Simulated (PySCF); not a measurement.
# SbH3 (SMILES [H][Sb]([H])[H]) at PBE0/STO-6G

What is the energy change on altering one bond length of SbH3 at PBE0/STO-6G? The job is set up through a Python script.

The calculation is run with PySCF 2.14.0.

10 further runs of the same task are left out: 10 set aside as unsound or not needed.

## 1. The structure to begin with

SbH3: 4 atoms, total charge 0, spin state singlet. As SMILES, `[H][Sb]([H])[H]`. Geometry: a GFN2-xTB relaxation, a rough one for these elements and not checked as a minimum.

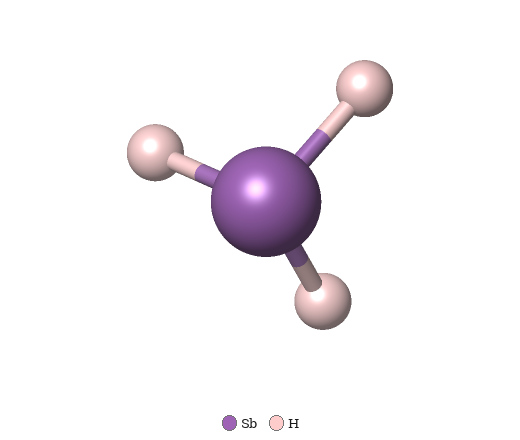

Viewed from a chosen angle; antimony purple, hydrogen pink.

## 2. A single-point energy at PBE0/STO-6G

The input, run.py:

```python
from pyscf import gto, dft

system = gto.M(
    atom='''
Sb    -0.010186     0.013152     1.408432
H      2.575338    -0.058506    -0.450511
H     -1.240889     2.250928    -0.494012
H     -1.324263    -2.205575    -0.463909
''',
    unit='bohr',
    basis='sto-6g',
    charge=0,
    verbose=4,
    max_memory=1860,
)

myscf = dft.RKS(system)
myscf.xc = 'pbe0'
myscf.grids.level = 5
myscf.conv_tol = 1e-10
myscf.kernel()
if not myscf.converged:
    myscf = myscf.newton().run(myscf.mo_coeff, myscf.mo_occ)

etot = myscf.e_tot
print(f'total energy: {etot:.8f} hartree')
```

Command:

```console
OMP_NUM_THREADS=1 python run.py
```

Log:

```text
PySCF version 2.14.0

[INPUT] num. atoms = 4
[INPUT] num. electrons = 54
[INPUT] charge = 0
[INPUT] spin (= nelec alpha-beta = 2S) = 0
[INPUT] symmetry False subgroup None
[INPUT] Mole.unit = bohr
[INPUT] Symbol           X                Y                Z      unit          X                Y                Z       unit  Magmom
[INPUT]  1 Sb    -0.005390199070   0.006959738678   0.745310117530 AA   -0.010186000000   0.013152000000   1.408432000000 Bohr   0.0
[INPUT]  2 H      1.362810180016  -0.030960041902  -0.238400154469 AA    2.575338000000  -0.058506000000  -0.450511000000 Bohr   0.0
[INPUT]  3 H     -0.656650180081   1.191139801022  -0.261419892321 AA   -1.240889000000   2.250928000000  -0.494012000000 Bohr   0.0
[INPUT]  4 H     -0.700769800865  -1.167140026975  -0.245490070741 AA   -1.324263000000  -2.205575000000  -0.463909000000 Bohr   0.0

nuclear repulsion = 48.7030783965533
number of shells = 14
number of NR pGTOs = 180
number of NR cGTOs = 30
basis = sto-6g
ecp = {}

******** <class 'pyscf.dft.rks.RKS'> ********
method = RKS
initial guess = minao
damping factor = 0
level_shift factor = 0
DIIS = <class 'pyscf.scf.diis.CDIIS'>
diis_start_cycle = 1
diis_space = 8
diis_damp = 0
SCF conv_tol = 1e-10
SCF conv_tol_grad = None
SCF max_cycles = 50
direct_scf = True
direct_scf_tol = 1e-13
XC library pyscf.dft.libxc version 7.0.0
    S. Lehtola, C. Steigemann, M. J.T. Oliveira, and M. A.L. Marques.,  SoftwareX 7, 1–5 (2018)
XC functionals = pbe0
radial grids:
    Treutler-Ahlrichs [JCP 102, 346 (1995); DOI:10.1063/1.469408] (M4) radial grids

becke partition: Becke, JCP 88, 2547 (1988); DOI:10.1063/1.454033
pruning grids: <function nwchem_prune>
grids dens level: 5
symmetrized grids: False
atomic radii adjust function: <function treutler_atomic_radii_adjust>
small_rho_cutoff = 0
Set gradient conv threshold to 1e-05
Initial guess from minao.
tot grids = 117624
init E= -6271.74804490242
  HOMO = -0.529131173384949  LUMO = -0.177476091528016  gap/eV = 9.56902
cycle= 1 E= -6287.30853216175  delta_E= -15.6  |g|= 0.366  |ddm|= 2.14
  HOMO = -0.111485274683138  LUMO = 0.180756673423277  gap/eV = 7.95231
cycle= 2 E= -6287.35229570303  delta_E= -0.0438  |g|= 0.186  |ddm|= 1.17
  HOMO = -0.171324218993057  LUMO = 0.169834471286931  gap/eV = 9.28340
cycle= 3 E= -6287.37280780351  delta_E= -0.0205  |g|= 0.0112  |ddm|= 0.466
  HOMO = -0.168991954852693  LUMO = 0.169686599752354  gap/eV = 9.21591
cycle= 4 E= -6287.37287962276  delta_E= -7.18e-05  |g|= 0.000174  |ddm|= 0.0245
  HOMO = -0.168968361323807  LUMO = 0.169681122207942  gap/eV = 9.21512
cycle= 5 E= -6287.37287963935  delta_E= -1.66e-08  |g|= 3.04e-05  |ddm|= 0.000534
  HOMO = -0.168967901811528  LUMO = 0.169676542625773  gap/eV = 9.21498
cycle= 6 E= -6287.37287963996  delta_E= -6.16e-10  |g|= 2.48e-06  |ddm|= 9.01e-05
  HOMO = -0.168967726721865  LUMO = 0.169676675116917  gap/eV = 9.21498
cycle= 7 E= -6287.37287963997  delta_E= -9.09e-12  |g|= 4.07e-08  |ddm|= 6.64e-06
  HOMO = -0.16896774763604  LUMO = 0.169676686365416  gap/eV = 9.21498
Extra cycle  E= -6287.37287963997  delta_E= 3.64e-12  |g|= 1.06e-08  |ddm|= 1.23e-07
converged SCF energy = -6287.37287963997
total energy: -6287.37287964 hartree
```

Wall time 4.2 s (1 thread of Arm Neoverse V1, shared host); peak memory 0.24 GiB.

## 3. The distorted shape at the same level

The input, input.py:

```python
from pyscf import gto, dft

mol = gto.M(
    atom=[
    ('Sb', (0.776138, -1.414085, 1.953411)),
    ('H', (2.144338, -1.452005, 0.969701)),
    ('H', (-0.656650, 1.191140, -0.261420)),
    ('H', (0.080758, -2.588185, 0.962611)),
],
    basis='sto-6g',
    verbose=4,
    max_memory=1860,
    charge=0,
    spin=0,
)

ks = dft.RKS(mol)
ks.xc = 'pbe0'
ks.conv_tol = 1e-10
ks.grids.level = 5
ks.kernel()
if not ks.converged:
    ks = ks.newton().run(ks.mo_coeff, ks.mo_occ)

e_final = ks.e_tot
print('E = %.10f Eh' % e_final)
```

Command:

```console
OMP_NUM_THREADS=1 python input.py
```

Log:

```text
PySCF version 2.14.0

[INPUT] num. atoms = 4
[INPUT] num. electrons = 54
[INPUT] charge = 0
[INPUT] spin (= nelec alpha-beta = 2S) = 0
[INPUT] symmetry False subgroup None
[INPUT] Mole.unit = angstrom
[INPUT] Symbol           X                Y                Z      unit          X                Y                Z       unit  Magmom
[INPUT]  1 Sb     0.776138000000  -1.414085000000   1.953411000000 AA    1.466688254868  -2.672233366856   3.691411798713 Bohr   0.0
[INPUT]  2 H      2.144338000000  -1.452005000000   0.969701000000 AA    4.052211538498  -2.743891781499   1.832469312717 Bohr   0.0
[INPUT]  3 H     -0.656650000000   1.191140000000  -0.261420000000 AA   -1.240888659696   2.250928376014  -0.494012203484 Bohr   0.0
[INPUT]  4 H      0.080758000000  -2.588185000000   0.962611000000 AA    0.152610502368  -4.890960809707   1.819071154494 Bohr   0.0

nuclear repulsion = 39.7810608369397
number of shells = 14
number of NR pGTOs = 180
number of NR cGTOs = 30
basis = sto-6g
ecp = {}

******** <class 'pyscf.dft.rks.RKS'> ********
method = RKS
initial guess = minao
damping factor = 0
level_shift factor = 0
DIIS = <class 'pyscf.scf.diis.CDIIS'>
diis_start_cycle = 1
diis_space = 8
diis_damp = 0
SCF conv_tol = 1e-10
SCF conv_tol_grad = None
SCF max_cycles = 50
direct_scf = True
direct_scf_tol = 1e-13
XC library pyscf.dft.libxc version 7.0.0
    S. Lehtola, C. Steigemann, M. J.T. Oliveira, and M. A.L. Marques.,  SoftwareX 7, 1–5 (2018)
XC functionals = pbe0
radial grids:
    Treutler-Ahlrichs [JCP 102, 346 (1995); DOI:10.1063/1.469408] (M4) radial grids

becke partition: Becke, JCP 88, 2547 (1988); DOI:10.1063/1.454033
pruning grids: <function nwchem_prune>
grids dens level: 5
symmetrized grids: False
atomic radii adjust function: <function treutler_atomic_radii_adjust>
small_rho_cutoff = 0
Set gradient conv threshold to 1e-05
Initial guess from minao.
tot grids = 117624
init E= -6271.5237556845
  HOMO = -0.458196719804249  LUMO = -0.258734777486832  gap/eV = 5.42764
cycle= 1 E= -6286.72281811086  delta_E= -15.2  |g|= 0.398  |ddm|= 2.38
  HOMO = 0.0337958850191557  LUMO = 0.115783129084218  gap/eV = 2.23099
cycle= 2 E= -6286.69406885529  delta_E= 0.0287  |g|= 0.422  |ddm|= 3.39
  HOMO = -0.0768495114229444  LUMO = -0.0264978819818776  gap/eV = 1.37014
cycle= 3 E= -6286.89737418508  delta_E= -0.203  |g|= 0.319  |ddm|=  3.1
  HOMO = -0.07656721168791  LUMO = -0.0393563984408806  gap/eV = 1.01256
cycle= 4 E= -6287.00271552648  delta_E= -0.105  |g|= 0.333  |ddm|= 0.498
  HOMO = -0.107047752691951  LUMO = 0.0348379272772557  gap/eV = 3.86091
cycle= 5 E= -6286.810110262  delta_E= 0.193  |g|= 0.204  |ddm|= 1.02
  HOMO = -0.103886815198476  LUMO = -0.0531329303516161  gap/eV = 1.38108
cycle= 6 E= -6287.12738334767  delta_E= -0.317  |g|= 0.124  |ddm|= 2.19
  HOMO = -0.122085068802599  LUMO = -0.0506303345899206  gap/eV = 1.94438
cycle= 7 E= -6287.05262889073  delta_E= 0.0748  |g|= 0.298  |ddm|= 1.11
  HOMO = -0.122246214576829  LUMO = -0.0574269891650684  gap/eV = 1.76382
cycle= 8 E= -6287.10781294145  delta_E= -0.0552  |g|= 0.196  |ddm|= 0.349
  HOMO = -0.12652046439201  LUMO = -0.0642770463535235  gap/eV = 1.69373
cycle= 9 E= -6287.13892235101  delta_E= -0.0311  |g|= 0.0154  |ddm|= 0.526
  HOMO = -0.126509670083998  LUMO = -0.0644960690182212  gap/eV = 1.68748
cycle= 10 E= -6287.13906918642  delta_E= -0.000147  |g|= 0.00619  |ddm|= 0.051
  HOMO = -0.126869113170268  LUMO = -0.0647906420336787  gap/eV = 1.68924
cycle= 11 E= -6287.13909232137  delta_E= -2.31e-05  |g|= 0.00273  |ddm|= 0.0212
  HOMO = -0.126774916170731  LUMO = -0.0647229848747237  gap/eV = 1.68852
cycle= 12 E= -6287.13909748949  delta_E= -5.17e-06  |g|= 0.000729  |ddm|= 0.0082
  HOMO = -0.12679455809827  LUMO = -0.0647384621733455  gap/eV = 1.68863
cycle= 13 E= -6287.13909788594  delta_E= -3.96e-07  |g|= 3.1e-06  |ddm|= 0.00172
  HOMO = -0.12679462290219  LUMO = -0.0647384795921837  gap/eV = 1.68863
cycle= 14 E= -6287.13909788595  delta_E= -8.19e-12  |g|= 2.28e-06  |ddm|= 1.27e-05
  HOMO = -0.126794089620279  LUMO = -0.0647380138040292  gap/eV = 1.68863
Extra cycle  E= -6287.13909788559  delta_E= 3.59e-10  |g|= 2.17e-05  |ddm|= 5.68e-05
converged SCF energy = -6287.13909788559
E = -6287.1390978856 Eh
```

Run time: 5.7 s. Hardware: 1 thread of Arm Neoverse V1, shared host; peak memory 0.23 GiB.

## 4. Outcome

At PBE0/STO-6G:

| quantity | value |
| --- | --- |
| first shape: total energy | -6287.37288 Eh |
| first shape: dipole moment | 1.06 D |
| first shape: HOMO energy | -4.60 eV |
| first shape: LUMO energy | 4.62 eV |
| first shape: HOMO–LUMO gap | 9.21 eV |
| distorted shape: total energy | -6287.13910 Eh |
| distorted shape: dipole moment | 1.37 D |
| distorted shape: HOMO energy | -3.45 eV |
| distorted shape: LUMO energy | -1.76 eV |
| distorted shape: HOMO–LUMO gap | 1.69 eV |
| energy change with the Sb1–H3 bond stretched from 1.685 to 3.707 Å | 6.362 eV |

In words: One bond (distorted shape) is far stretched, which a spin-restricted single reference describes badly; a broken-symmetry solution may lie lower. With the Sb1–H3 bond stretched from 1.685 to 3.707 Å the energy rises by 6.36 eV (614 kJ/mol). The first shape isn't relaxed at this level, so the change isn't measured from a minimum. A restricted reference can't describe the breaking bond well at this length. The minimal basis adds a large error of its own. Relativity is left out (first shape) although the molecule holds a heavy atom. Mulliken charges (distorted shape) run from -0.09 on H2 to +0.24 on Sb1; they depend strongly on the basis. Relativity is left out (distorted shape) although the molecule holds a heavy atom.
